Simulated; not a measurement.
# AlBH4 (singlet): from Hartree-Fock to the top rungs at distance B1–Al2 = 4.057 Å, cc-pVDZ, part 2 of 2

Gaussian basis; cc-pVDZ, core rule «outside noble gas», up to 6 orbitals frozen. Earlier steps stand in the parts before.

## (8) CCSDT(Q) on UHF

File in.yaml:

```yaml
crystal:
  periodic: [false, false, false]
  atoms:
    - {symbol: B, position_ang: [0.000000, 0.000000, 2.822039]}
    - {symbol: Al, position_ang: [0.000000, 0.000000, -1.234961]}
    - {symbol: H, position_ang: [0.000000, 1.012208, 3.464853]}
    - {symbol: H, position_ang: [0.000000, -1.012208, 3.464853]}
    - {symbol: H, position_ang: [0.000000, 1.356810, -2.069879]}
    - {symbol: H, position_ang: [0.000000, -1.356810, -2.069879]}
basis:
  gaussian: {orbitals: cc-pVDZ}
magnetization: {spin_polarized: true, initial_magnetization: 0}
correlation: {method: ccsdt_q, electrons: outside_noble_gas}
```

Launch:

```
> dft run in.yaml --threads 2 --pin off --events-out ev --progress --plain --max-ram 24576MiB --backend cuda --devices 0, --max-vram 18GiB
```

Log:

```text
Functional definition: HF
  name "HF"
  cite "Fock, Z. Phys. 61, 126 (1930) doi:10.1007/BF01340294"
  parent pbe
  exchange = exact_x
  correlation = 0
961 factors; integrals over basis functions are off by at most 1.6e-7 eV
mean field evaluation 1: about -7311.0049 eV, gradient 8.8e0 eV
mean field evaluation 2: about -7311.0272 eV, gradient 8.9e0 eV
mean field evaluation 4: about -7312.2484 eV, gradient 1.4e0 eV
mean field evaluation 8: about -7312.2828 eV, gradient 1.2e-3 eV
mean field evaluation 16: about -7313.8214 eV, gradient 7.9e-4 eV
mean field evaluation 32: about -7313.8214 eV, gradient 2.4e-6 eV
mean field evaluation 64: about -7312.4066 eV, gradient 7.5e0 eV
mean field evaluation 96: about -7312.1799 eV, gradient 1.1e0 eV
mean field evaluation 128: about -7313.6087 eV, gradient 2.9e0 eV
mean field evaluation 160: about -7313.8214 eV, gradient 7.0e-4 eV
mean field evaluation 192: about -7312.0264 eV, gradient 8.5e-4 eV
mean field evaluation 224: about -7312.0264 eV, gradient 2.6e-3 eV
mean field evaluation 256: about -7313.1130 eV, gradient 4.0e0 eV
mean field evaluation 288: about -7312.0135 eV, gradient 6.1e-1 eV
mean field evaluation 320: about -7309.7379 eV, gradient 8.5e-4 eV
mean field evaluation 352: about -7312.0259 eV, gradient 1.2e-1 eV
mean field evaluation 384: about -7309.2692 eV, gradient 4.6e0 eV
mean field evaluation 416: about -7312.0254 eV, gradient 1.9e-1 eV
mean field evaluation 448: about -7311.8750 eV, gradient 4.8e-3 eV
mean field evaluation 480: about -7309.7375 eV, gradient 8.6e-2 eV
mean field evaluation 512: about -7307.9569 eV, gradient 3.8e0 eV
mean field -7313.82142563 eV, -268.7779799056 hartree, gradient 1.7e-6 eV, S^2 0.922871; 13 other end points of the search recorded, 0 dependent functions left out
determinant -7313.82142563 eV, -268.7779799056 hartree, with singles and doubles -7318.29232802 eV, -268.9422825382 hartree
determinant -7312.02642724 eV, -268.7120149315 hartree, with singles and doubles -7316.61929232 eV, -268.8807996100 hartree
determinant -7311.87499224 eV, -268.7064497980 hartree, with singles and doubles -7316.51023868 eV, -268.8767919626 hartree
determinant -7310.49117300 eV, -268.6555953790 hartree, with singles and doubles -7317.43651841 eV, -268.9108321149 hartree
determinant -7309.73792566 eV, -268.6279140498 hartree, with singles and doubles -7314.53319200 eV, -268.8041368375 hartree
determinant -7312.28277227 eV, -268.7214354375 hartree, with singles and doubles -7318.20777144 eV, -268.9391751411 hartree
6 core orbitals not correlated: weight in the atoms' cores, before any rotation towards them, 1.000 or more for the frozen orbitals, at most 0.000 for the correlated occupied ones
reference -7313.82142563 eV, -268.7779799056 hartree; 5, 5 occupied and 41, 41 virtual orbitals, 961 factors
second order -3.37306147 eV of doubles, -0.00000000 eV of singles
cycle   1  -4.13468280 eV  change   -7.6e-1 eV  update   7.0e-2
cycle   2  -4.51254812 eV  change   -3.8e-1 eV  update   3.2e-2
cycle   3  -4.54521584 eV  change   -3.3e-2 eV  update   1.5e-2
cycle   4  -4.55602520 eV  change   -1.1e-2 eV  update   1.1e-2
cycle   5  -4.55898081 eV  change   -3.0e-3 eV  update   1.0e-2
cycle   6  -4.56651634 eV  change   -7.5e-3 eV  update   9.7e-3
cycle   7  -4.59092843 eV  change   -2.4e-2 eV  update   9.4e-3
cycle   8  -4.64451025 eV  change   -5.4e-2 eV  update   8.6e-3
cycle   9  -4.69109970 eV  change   -4.7e-2 eV  update   6.6e-3
cycle  10  -4.69288691 eV  change   -1.8e-3 eV  update   4.4e-3
cycle  11  -4.71686222 eV  change   -2.4e-2 eV  update   3.0e-3
cycle  12  -4.71852090 eV  change   -1.7e-3 eV  update   1.8e-3
cycle  13  -4.72032671 eV  change   -1.8e-3 eV  update   9.4e-4
cycle  14  -4.72123980 eV  change   -9.1e-4 eV  update   6.3e-4
cycle  15  -4.72051630 eV  change    7.2e-4 eV  update   6.1e-4
cycle  16  -4.72101738 eV  change   -5.0e-4 eV  update   4.4e-4
cycle  17  -4.72079610 eV  change    2.2e-4 eV  update   1.2e-4
cycle  18  -4.72093106 eV  change   -1.3e-4 eV  update   7.3e-5
cycle  19  -4.72096382 eV  change   -3.3e-5 eV  update   3.6e-5
cycle  20  -4.72099170 eV  change   -2.8e-5 eV  update   3.6e-5
cycle  21  -4.72099416 eV  change   -2.5e-6 eV  update   2.5e-5
cycle  22  -4.72099267 eV  change    1.5e-6 eV  update   5.9e-6
cycle  23  -4.72099397 eV  change   -1.3e-6 eV  update   3.1e-6
cycle  24  -4.72099615 eV  change   -2.2e-6 eV  update   7.0e-6
cycle  25  -4.72099780 eV  change   -1.6e-6 eV  update   2.8e-6
cycle  26  -4.72099998 eV  change   -2.2e-6 eV  update   2.3e-6
cycle  27  -4.72100101 eV  change   -1.0e-6 eV  update   8.8e-7
cycle  28  -4.72100183 eV  change   -8.2e-7 eV  update   4.1e-7
cycle  29  -4.72100251 eV  change   -6.8e-7 eV  update   4.6e-7
cycle  30  -4.72100313 eV  change   -6.2e-7 eV  update   2.4e-7
cycle  31  -4.72100338 eV  change   -2.5e-7 eV  update   9.4e-8
perturbative correction -0.02541677 eV, -0.0009340490 hartree
WARN: these amplitudes may be one of several solutions (largest doubles amplitude 0.60, level shift 0.00 eV)
Total energy: -7318.56784577 eV, -268.9524076288 hartree
```

It took 11 s on 1 × H100 (card shared with other runs) with 2 threads of AMD EPYC 7R13, shared host; peak host memory 0.83 GiB.

From the report: ⟨S²⟩ of the determinant 0.923 (pure singlet: 0.00); correlation -4.7464 eV; T1 0.078; largest double amplitude 0.60. The determinant is far from a pure spin state, so its energy mixes those of several spin states (harmless only where they are near-degenerate, as at dissociation). The report flags that the cluster equations may have other roots.

## (9) CCSDTQ on RHF

Edit in.yaml of step 8 so:

```diff
@@ -11,3 +11,3 @@
   gaussian: {orbitals: cc-pVDZ}
-magnetization: {spin_polarized: true, initial_magnetization: 0}
-correlation: {method: ccsdt_q, electrons: outside_noble_gas}
+magnetization: {spin_polarized: false}
+correlation: {method: ccsdtq, electrons: outside_noble_gas}
```

The command is unchanged.

Log:

```text
Functional definition: HF
  name "HF"
  cite "Fock, Z. Phys. 61, 126 (1930) doi:10.1007/BF01340294"
  parent pbe
  exchange = exact_x
  correlation = 0
961 factors; integrals over basis functions are off by at most 1.6e-7 eV
mean field evaluation 1: about -7311.0306 eV, gradient 1.3e1 eV
mean field evaluation 2: about -7311.0310 eV, gradient 1.3e1 eV
mean field evaluation 4: about -7312.2493 eV, gradient 2.0e0 eV
mean field evaluation 8: about -7312.2828 eV, gradient 4.0e-5 eV
mean field evaluation 16: about -7312.2837 eV, gradient 7.4e-2 eV
mean field -7312.28277227 eV, -268.7214354375 hartree, gradient 2.4e-6 eV, S^2 0.000000; 0 other end points of the search recorded, 0 dependent functions left out; unrestricted orbitals would lower it
mean field evaluation 32: about -7312.8340 eV, gradient 4.4e0 eV
unrestricted determinant -7313.82142562 eV, -268.7779799055 hartree, S^2 0.9229
6 core orbitals not correlated: weight in the atoms' cores, before any rotation towards them, 1.000 or more for the frozen orbitals, at most 0.000 for the correlated occupied ones
reference -7312.28277227 eV, -268.7214354375 hartree; 5, 5 occupied and 41, 41 virtual orbitals, 961 factors
second order -4.43937743 eV of doubles, -0.00000000 eV of singles
cycle   1  -5.20303284 eV  change    -1.0e0 eV  update   1.2e-1
cycle   2  -6.08311328 eV  change   -8.8e-1 eV  update   8.3e-2
cycle   3  -6.22331474 eV  change   -1.4e-1 eV  update   3.7e-2
cycle   4  -6.26496619 eV  change   -4.2e-2 eV  update   2.0e-2
cycle   5  -6.28993264 eV  change   -2.5e-2 eV  update   6.4e-3
cycle   6  -6.28750285 eV  change    2.4e-3 eV  update   3.9e-3
cycle   7  -6.28492885 eV  change    2.6e-3 eV  update   1.9e-3
cycle   8  -6.28635679 eV  change   -1.4e-3 eV  update   8.8e-4
cycle   9  -6.28686172 eV  change   -5.0e-4 eV  update   3.9e-4
cycle  10  -6.28654249 eV  change    3.2e-4 eV  update   2.3e-4
cycle  11  -6.28670123 eV  change   -1.6e-4 eV  update   1.1e-4
cycle  12  -6.28664921 eV  change    5.2e-5 eV  update   6.0e-5
cycle  13  -6.28668603 eV  change   -3.7e-5 eV  update   2.7e-5
cycle  14  -6.28669757 eV  change   -1.2e-5 eV  update   1.7e-5
cycle  15  -6.28669988 eV  change   -2.3e-6 eV  update   1.1e-5
cycle  16  -6.28669070 eV  change    9.2e-6 eV  update   8.2e-6
cycle  17  -6.28668594 eV  change    4.8e-6 eV  update   9.3e-6
cycle  18  -6.28668471 eV  change    1.2e-6 eV  update   4.5e-6
cycle  19  -6.28668598 eV  change   -1.3e-6 eV  update   3.5e-6
cycle  20  -6.28668801 eV  change   -2.0e-6 eV  update   2.7e-6
cycle  21  -6.28668899 eV  change   -9.7e-7 eV  update   5.6e-7
WARN: these amplitudes may be one of several solutions (largest doubles amplitude 0.51, level shift 1.20 eV)
Total energy: -7318.56946125 eV, -268.9524669965 hartree
```

Wall time 29 s (1 × H100 (card shared with other runs) with 2 threads of AMD EPYC 7R13, shared host); peak host memory 0.8 GiB.

From the report: correlation -6.2867 eV; T1 0.030; largest double amplitude 0.51. The report flags that the cluster equations may have other roots.

## (10) CASSCF and MRCISD+Q, 2 electrons in 2 orbitals

Edit in.yaml of step 9 so:

```diff
@@ -11,3 +11,2 @@
   gaussian: {orbitals: cc-pVDZ}
-magnetization: {spin_polarized: false}
-correlation: {method: ccsdtq, electrons: outside_noble_gas}
+correlation: {method: fic_mrcisd_q, electrons: outside_noble_gas, active_space: {window: {electrons: 2, orbitals: 2}}}
```

Launched as before.

Log:

```text
Functional definition: HF
  name "HF"
  cite "Fock, Z. Phys. 61, 126 (1930) doi:10.1007/BF01340294"
  parent pbe
  exchange = exact_x
  correlation = 0
485 factors; integrals over basis functions are off by at most 1.1e-3 eV
mean field evaluation 1: about -7311.0308 eV, gradient 1.3e1 eV
mean field evaluation 2: about -7311.0310 eV, gradient 1.3e1 eV
mean field evaluation 4: about -7312.2493 eV, gradient 2.0e0 eV
mean field evaluation 8: about -7312.2828 eV, gradient 4.0e-5 eV
mean field -7312.28275725 eV, -268.7214348859 hartree, gradient 2.2e-6 eV, S^2 0.000000; 0 other end points of the search recorded, 0 dependent functions left out; unrestricted orbitals would lower it
reference -7312.28275725 eV, -268.7214348859 hartree; 11, 11 occupied and 41, 41 virtual orbitals, 485 factors
state -7313.99431783 eV, -268.7843335769 hartree
contracted CI cycle   1: correlation 0.00000000 eV, 0.0000000000 hartree, residual 1.55e1 eV
contracted CI cycle   2: correlation -4.10341054 eV, -0.1507975559 hartree, residual 2.00e0 eV
contracted CI cycle   3: correlation -4.18242157 eV, -0.1537011577 hartree, residual 4.71e-1 eV
contracted CI cycle   4: correlation -4.18792539 eV, -0.1539034194 hartree, residual 1.53e-1 eV
contracted CI cycle   5: correlation -4.18850194 eV, -0.1539246073 hartree, residual 4.84e-2 eV
contracted CI cycle   6: correlation -4.18856040 eV, -0.1539267556 hartree, residual 1.76e-2 eV
contracted CI cycle   7: correlation -4.18856904 eV, -0.1539270731 hartree, residual 7.25e-3 eV
contracted CI cycle   8: correlation -4.18857081 eV, -0.1539271383 hartree, residual 3.88e-3 eV
contracted CI cycle   9: correlation -4.18857128 eV, -0.1539271553 hartree, residual 1.72e-3 eV
contracted CI cycle  10: correlation -4.18857134 eV, -0.1539271578 hartree, residual 6.70e-4 eV
state -7313.99431783 eV, -268.7843335769 hartree; corrected -7318.56643699 eV, -268.9523558568 hartree
Total energy: -7318.56643699 eV, -268.9523558568 hartree
```

Wall time 4.2 s (1 × H100 (card shared with other runs) with 2 threads of AMD EPYC 7R13, shared host); peak host memory 0.8 GiB.

From the report: 4 determinants; active occupations 1.53, 0.47.

## (11) CASSCF and NEVPT2, 2 electrons in 2 orbitals

Edit in.yaml of step 10 so:

```diff
@@ -11,2 +11,2 @@
   gaussian: {orbitals: cc-pVDZ}
-correlation: {method: fic_mrcisd_q, electrons: outside_noble_gas, active_space: {window: {electrons: 2, orbitals: 2}}}
+correlation: {method: sc_nevpt2, electrons: outside_noble_gas, active_space: {window: {electrons: 2, orbitals: 2}}}
```

Launch:

```
> dft run in.yaml --threads 1 --pin off --events-out ev --progress --plain --max-ram 4096MiB --backend cpu
```

Log:

```text
Functional definition: HF
  name "HF"
  cite "Fock, Z. Phys. 61, 126 (1930) doi:10.1007/BF01340294"
  parent pbe
  exchange = exact_x
  correlation = 0
485 factors; integrals over basis functions are off by at most 1.1e-3 eV
mean field evaluation 1: about -7311.0308 eV, gradient 1.3e1 eV
mean field evaluation 2: about -7311.0310 eV, gradient 1.3e1 eV
mean field evaluation 4: about -7312.2492 eV, gradient 2.0e0 eV
mean field evaluation 8: about -7312.2828 eV, gradient 4.0e-5 eV
mean field -7312.28275725 eV, -268.7214348859 hartree, gradient 2.2e-6 eV, S^2 0.000000; 0 other end points of the search recorded, 0 dependent functions left out; unrestricted orbitals would lower it
reference -7312.28275725 eV, -268.7214348859 hartree; 11, 11 occupied and 41, 41 virtual orbitals, 485 factors
state -7313.99431783 eV, -268.7843335769 hartree
state -7313.99431783 eV, -268.7843335769 hartree; corrected -7317.39860901 eV, -268.9094389702 hartree
Total energy: -7317.39860901 eV, -268.9094389702 hartree
```

It took 0.48 s on 1 thread of AMD EPYC 7R13, shared host.

From the report: 4 determinants; active occupations 1.53, 0.47.

## (12) CASSCF and MRCISD+Q, 10 electrons in 12 orbitals

Edit in.yaml of step 11 so:

```diff
@@ -11,2 +11,2 @@
   gaussian: {orbitals: cc-pVDZ}
-correlation: {method: sc_nevpt2, electrons: outside_noble_gas, active_space: {window: {electrons: 2, orbitals: 2}}}
+correlation: {method: fic_mrcisd_q, electrons: outside_noble_gas, active_space: {window: {electrons: 10, orbitals: 12}, shells: [{species: Al, l: s, shell: 3}, {species: Al, l: p, shell: 3}, {species: B, l: s, shell: 2}, {species: B, l: p, shell: 2}, {species: H, l: s, shell: 1}]}}
```

Launch:

```
> dft run in.yaml --threads 2 --pin off --events-out ev --progress --plain --max-ram 24576MiB --backend cuda --devices 0, --max-vram 18GiB
```

Log:

```text
Functional definition: HF
  name "HF"
  cite "Fock, Z. Phys. 61, 126 (1930) doi:10.1007/BF01340294"
  parent pbe
  exchange = exact_x
  correlation = 0
961 factors; integrals over basis functions are off by at most 1.6e-7 eV
mean field evaluation 1: about -7311.0306 eV, gradient 1.3e1 eV
mean field evaluation 2: about -7311.0310 eV, gradient 1.3e1 eV
mean field evaluation 4: about -7312.2493 eV, gradient 2.0e0 eV
mean field evaluation 8: about -7312.2828 eV, gradient 4.0e-5 eV
mean field -7312.28277227 eV, -268.7214354375 hartree, gradient 2.4e-6 eV, S^2 0.000000; 0 other end points of the search recorded, 0 dependent functions left out; unrestricted orbitals would lower it
reference -7312.28277227 eV, -268.7214354375 hartree; 11, 11 occupied and 41, 41 virtual orbitals, 961 factors
state -7315.81503445 eV, -268.8512436784 hartree
contracted CI cycle   1: correlation 0.00000000 eV, 0.0000000000 hartree, residual 1.23e1 eV
contracted CI cycle   2: correlation -2.48087299 eV, -0.0911704008 hartree, residual 2.60e0 eV
contracted CI cycle   3: correlation -2.59608265 eV, -0.0954042778 hartree, residual 6.02e-1 eV
contracted CI cycle   4: correlation -2.60186375 eV, -0.0956167294 hartree, residual 1.46e-1 eV
contracted CI cycle   5: correlation -2.60220199 eV, -0.0956291595 hartree, residual 3.61e-2 eV
contracted CI cycle   6: correlation -2.60222421 eV, -0.0956299759 hartree, residual 1.01e-2 eV
contracted CI cycle   7: correlation -2.60222590 eV, -0.0956300379 hartree, residual 2.71e-3 eV
contracted CI cycle   8: correlation -2.60222603 eV, -0.0956300426 hartree, residual 8.05e-4 eV
state -7315.81503445 eV, -268.8512436784 hartree; corrected -7318.56133404 eV, -268.9521683270 hartree
Total energy: -7318.56133404 eV, -268.9521683270 hartree
Checks for a lower state left out: starts, orbital_swaps
```

Run time: 19 s. Hardware: 1 × H100 (card shared with other runs) with 2 threads of AMD EPYC 7R13, shared host; peak host memory 1.2 GiB.

From the report: 157,408 determinants; active occupations 1.98, 1.98, 1.98, 1.97, 1.55, 0.45, 0.03, 0.02, 0.02, 0.02, 0.01, 0.01.

## (13) CASSCF and NEVPT2, 10 electrons in 12 orbitals

File in.yaml:

```yaml
crystal:
  periodic: [false, false, false]
  atoms:
    - {symbol: B, position_ang: [0.000000, 0.000000, 2.822039]}
    - {symbol: Al, position_ang: [0.000000, 0.000000, -1.234961]}
    - {symbol: H, position_ang: [0.000000, 1.012208, 3.464853]}
    - {symbol: H, position_ang: [0.000000, -1.012208, 3.464853]}
    - {symbol: H, position_ang: [0.000000, 1.356810, -2.069879]}
    - {symbol: H, position_ang: [0.000000, -1.356810, -2.069879]}
basis:
  gaussian: {orbitals: cc-pVDZ}
correlation: {method: sc_nevpt2, electrons: outside_noble_gas, active_space: {window: {electrons: 10, orbitals: 12}, shells: [{species: Al, l: s, shell: 3}, {species: Al, l: p, shell: 3}, {species: B, l: s, shell: 2}, {species: B, l: p, shell: 2}, {species: H, l: s, shell: 1}]}}
```

Same command.

Log:

```text
Functional definition: HF
  name "HF"
  cite "Fock, Z. Phys. 61, 126 (1930) doi:10.1007/BF01340294"
  parent pbe
  exchange = exact_x
  correlation = 0
961 factors; integrals over basis functions are off by at most 1.6e-7 eV
mean field evaluation 1: about -7311.0306 eV, gradient 1.3e1 eV
mean field evaluation 2: about -7311.0310 eV, gradient 1.3e1 eV
mean field evaluation 4: about -7312.2493 eV, gradient 2.0e0 eV
mean field evaluation 8: about -7312.2828 eV, gradient 4.0e-5 eV
mean field -7312.28277227 eV, -268.7214354375 hartree, gradient 2.4e-6 eV, S^2 0.000000; 0 other end points of the search recorded, 0 dependent functions left out; unrestricted orbitals would lower it
reference -7312.28277227 eV, -268.7214354375 hartree; 11, 11 occupied and 41, 41 virtual orbitals, 961 factors
state -7315.81503445 eV, -268.8512436784 hartree
state -7315.81503445 eV, -268.8512436784 hartree; corrected -7317.70470032 eV, -268.9206876184 hartree
Total energy: -7317.70470032 eV, -268.9206876184 hartree
Checks for a lower state left out: starts, orbital_swaps
```

It took 35 s on 1 × H100 (card shared with other runs) with 2 threads of AMD EPYC 7R13, shared host; peak host memory 0.78 GiB.

From the report: 157,408 determinants; active occupations 1.98, 1.98, 1.98, 1.97, 1.55, 0.45, 0.03, 0.02, 0.02, 0.02, 0.01, 0.01.

## (14) Natural occupations

Natural occupations of the CASSCF valence state about the gap (report; correlated orbitals 1 to 10): 1.977, 1.977, 1.976, 1.971, 1.554, 0.447, 0.025, 0.018, 0.018, 0.017. The count of effectively unpaired electrons, Σ n²(2 − n)², is 0.98; a single determinant of this spin has 0.

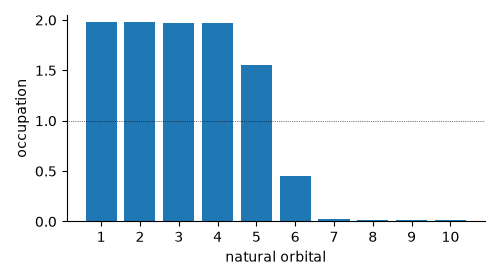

Natural occupations of the CASSCF valence state.

## (15) The ladder

No level here is safe as a reference; RCCSDT(Q) serves as a yardstick only. Rows without a time come out of other runs: HF, MP2 and CCSD of CCSD(T), CCSDT of CCSDT(Q), CASSCF and MRCISD of the multireference runs.

Differences are taken before rounding.

| method | energy from the lowest RHF (kcal/mol) | from RCCSDT(Q) (kcal/mol) | time |
| --- | --- | --- | --- |
| RHF | 0.00 | +144.97 |  |
| UHF | -35.48 | +109.49 |  |
| RMP2 | -102.37 | +42.60 |  |
| UMP2 | -113.27 | +31.71 |  |
| CISD | -120.30 | +24.67 | 0.94 s |
| RCCSD | -136.62 | +8.35 |  |
| UCCSD | -139.21 | +5.76 |  |
| RCCSD(T) | -143.27 | +1.70 | 0.82 s |
| UCCSD(T) | -141.34 | +3.63 | 6 s |
| BCCD(T) | -143.24 | +1.73 | 0.97 s |
| RCCSDT | -144.47 | +0.50 |  |
| UCCSDT | -144.35 | +0.62 |  |
| RCCSDT(Q) | -144.97 | 0 | 10 s |
| UCCSDT(Q) | -144.94 | +0.03 | 11 s (GPU) |
| RCCSDTQ | -144.97 | 0.00 | 29 s (GPU) |
| CASSCF pair | -39.47 | +105.50 |  |
| NEVPT2 pair | -117.97 | +27.00 | 0.48 s |
| MRCISD pair | -136.06 | +8.91 |  |
| MRCISD+Q pair | -144.91 | +0.07 | 4.2 s (GPU) |
| CASSCF valence | -81.46 | +63.51 |  |
| NEVPT2 valence | -125.03 | +19.94 | 35 s (GPU) |
| MRCISD valence | -141.47 | +3.51 |  |
| MRCISD+Q valence | -144.79 | +0.18 | 19 s (GPU) |

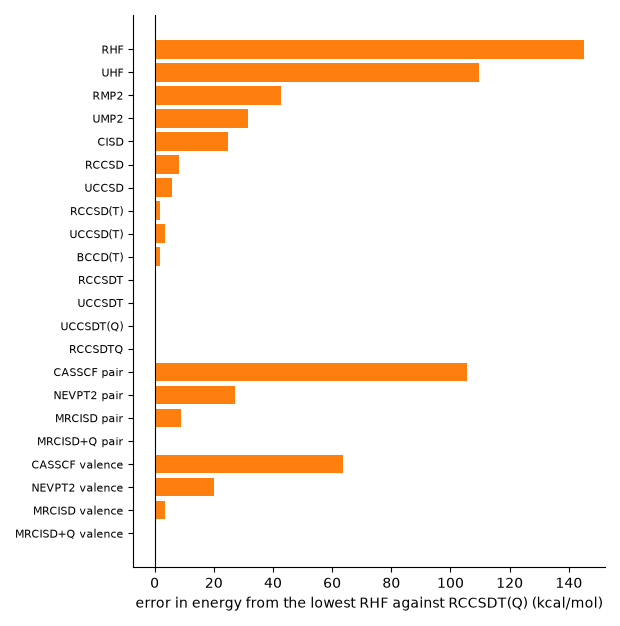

How far each level lands from RCCSDT(Q).

Some runs used a GPU and others CPU threads alone; cost is compared among the CPU runs only.

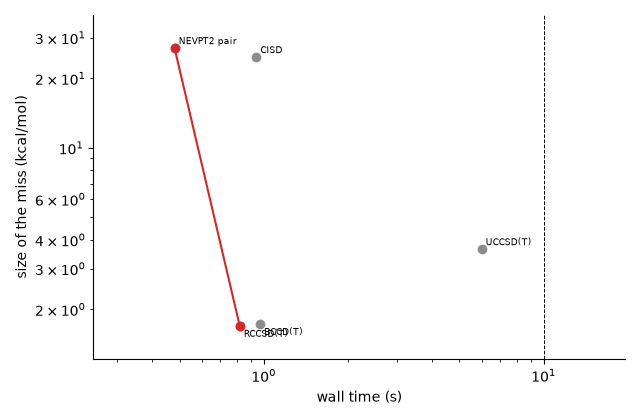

Accuracy for the time spent; red marks the levels that beat every quicker one drawn (of those quicker than the yardstick), and the dashed line is the time of RCCSDT(Q). Times are from a shared host.

The program flags RCCSD(T), BCCD(T), RCCSDT(Q), UCCSDT(Q), RCCSDTQ as in doubt (see the logs), so the zero of the table is itself unsure.

## (16) Outcome

What follows sums up all 2 parts.

```
                      quantity            value
RCCSDT(Q) below the RHF energy       -6.2865 eV
           RMP2 from RCCSDT(Q)  +42.60 kcal/mol
           UMP2 from RCCSDT(Q)  +31.71 kcal/mol
          RCCSD from RCCSDT(Q)   +8.35 kcal/mol
       RCCSD(T) from RCCSDT(Q)   +1.70 kcal/mol
       UCCSD(T) from RCCSDT(Q)   +3.63 kcal/mol
      UCCSDT(Q) from RCCSDT(Q)   +0.03 kcal/mol
    NEVPT2 pair from RCCSDT(Q)  +27.00 kcal/mol
  MRCISD+Q pair from RCCSDT(Q)   +0.07 kcal/mol
 NEVPT2 valence from RCCSDT(Q)  +19.94 kcal/mol
                 T1 diagnostic            0.026
effectively unpaired electrons             0.98
```

RCCSD(T) lands +1.70 kcal/mol from the yardstick (1.2 % of the correlation energy). CCSD(T) misses by +1.70 kcal/mol on the restricted determinant and by +3.63 kcal/mol on the unrestricted one; the two need not hold the same state or core. The occupations show strong static correlation (1.0 unpaired electrons where one determinant has 0). Warnings: restricted reference is unstable; spin contamination; large T1 diagnostic.
